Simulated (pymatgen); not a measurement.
# KMgN₂H₃ seen with X-rays and with neutrons

KMgN₂H₃ in the orthorhombic space group Pnma, with a = 9.350 Å, b = 3.663 Å and c = 9.890 Å. Both patterns were computed from this one structure by kinematic theory, for Cu Kα radiation (1.5418 Å) and neutrons of 2.41 Å (nuclear scattering alone). The axis Q = 4π sin θ/λ doesn’t depend on the wavelength, so lines of the same planes stand at the same place.

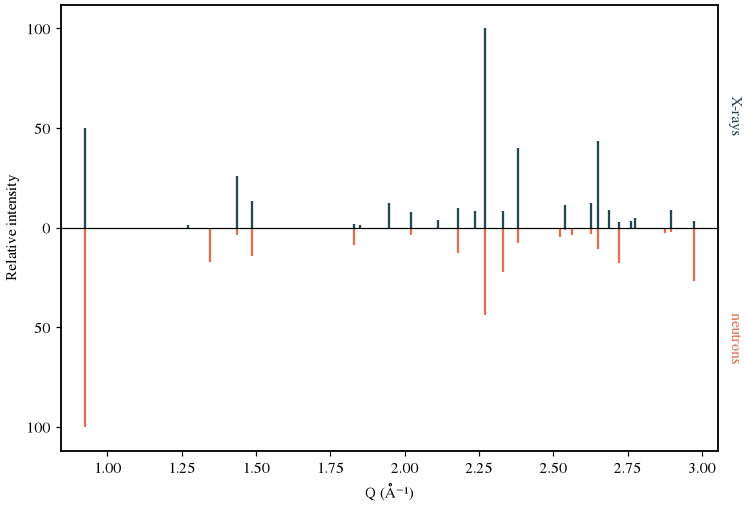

In the range that both cover, (211) (d = 2.768 Å) is the strongest line with X-rays and (101) (d = 6.794 Å) with neutrons. (101) goes from 50 % with X-rays to 100 % with neutrons. (211) goes from 100 % with X-rays to 44 % with neutrons. X-rays scatter from electrons, so K with 19 of them outweighs H with 1, and the atoms' scattering falls off towards high Q. Neutrons scatter from nuclei, without such a fall-off, and with scattering lengths that have nothing to do with the number of electrons: 3.7 fm for K, 5.4 fm for Mg, 9.4 fm for N and −3.7 fm for H. The negative sign of H means a phase opposite to that of the other nuclei. Both patterns are scaled to their strongest line in the range shown; lines under about 0.5 % are missing.

What the underlying runs cost (pymatgen, KMgH3N2), all on 1 thread of Intel Xeon 6975P-C (Granite Rapids), shared host:

| run | wall time |
| --- | --- |
| X-ray powder pattern | 1.1 s |
| neutron powder pattern | 0.99 s |
